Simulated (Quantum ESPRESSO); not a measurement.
## Aluminum: heat capacity C_V against temperature, fitted and tested on a withheld row

System: Aluminum, 1 Al in the cell, space group Fm-3m. Cell as run: a = 2.854, b = 2.854, c = 2.854 Å, angles 60.0, 60.0, 60.0°, 1 atoms. From the study “Aluminum (Fm-3m): phonons and their coupling to the electrons”.

Method: DFT PBE, scalar-relativistic, plane waves, PseudoDojo norm-conserving pseudopotentials (Quantum ESPRESSO 7.5). Settings shared by all rows: cutoff 40 Ry, 16×16×16 k-mesh, Marzari-Vanderbilt occupations, smearing width 0.02 Ry, 4×4×4 q-mesh, acoustic sum rule “crystal”, DOS mesh 19×19×19. These are harmonic frequencies at zero temperature: anharmonic shifts and linewidths and thermal expansion are left out.

Harmonic thermodynamic functions per atom, summed over the density of states scaled to three modes an atom; melting is ignored.

Computed values, one withheld:

```
temperature (K)  heat capacity C_V (J/mol-atom/K)
              0                              0.00
             50                              3.55
            100                             12.58
            200                             20.50
            300                             22.80
            400                             23.70
            500                             24.14
            600                             24.38
            700                                 ?
            800                             24.62
            900                             24.69
           1000                             24.74
```

Q: Choose a law, fit it, and give the withheld heat capacity C_V (temperature = 700 K).

**Law.** At high temperature the harmonic heat capacity approaches 3R as C_V = 3R (1 − Θ²/20T² + b/T⁴), a parabola in 1/T², with Θ the second-moment Debye temperature. Only rows above 0.85 × 3R are used. In symbols, C_V = c0 + c1 w + c2 w², w = 10⁴/T², with heat capacity C_V in J/mol-atom/K.

**Fit.** Least squares on 7 rows gives c0 = 24.9426, c1 = -20.5945 and c2 = 11.789.

```
temperature (K)         w  computed     fit  computed − fit
            300   0.11111     22.80  22.800           0.000
            400    0.0625     23.70  23.701          -0.001
            500      0.04     24.14  24.138           0.002
            600  0.027778     24.38  24.380           0.000
            800  0.015625     24.62  24.624          -0.004
            900  0.012346     24.69  24.690           0.000
           1000      0.01     24.74  24.738           0.002
```

The intercept, 24.94, stands against 3R = 24.94 J/(mol K). From the linear term, Θ = √(−20 × 10⁴ c1 / c0) = 406 K.

**Prediction.** At temperature = 700 K, w = 0.020408, so the law predicts 24.527 J/mol-atom/K. The computed value is 24.53 J/mol-atom/K, within one unit of its last digit of the prediction. The row lies between fitted rows, so this is an interpolation. The miss is of the size of the rounding of the printed values.

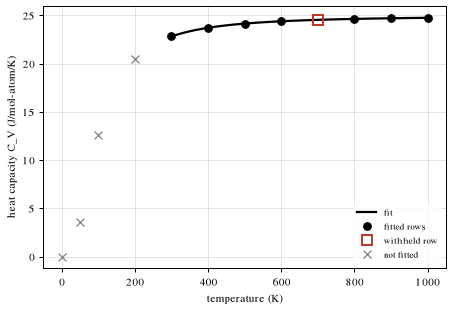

The rows, the fitted law and the withheld row.

Wall times in the study that this comes from, which may hold more runs than are used here (PBE, Al, 1 atom, k-mesh 16×16×16, cutoff 40 Ry, q-mesh 4×4×4), on shared hosts:

| program | run | hardware | wall time |
| --- | --- | --- | --- |
| Quantum ESPRESSO's ph.x | phonons by linear response | 4 MPI ranks of Intel Xeon at 2.70GHz | 39 min |
| Quantum ESPRESSO's matdyn.x | phonon density of states, Eliashberg function | 1 thread of Intel Xeon at 2.70GHz | 23 s |

Each time is that of one step. Some steps read the files of earlier runs, which need not all be listed here.

[Host names and launcher messages were left out of these logs when they were recorded.]

[Logs are printed without paths, hosts, clocks, repeated set-up lines and the standing remarks that a program may print on its own settings, such as how far it seeks lower states.]

[Hosts, paths, dates, database ids (printed as entryN), source tags and the programs' standing remarks are cut or masked in the printed files.]
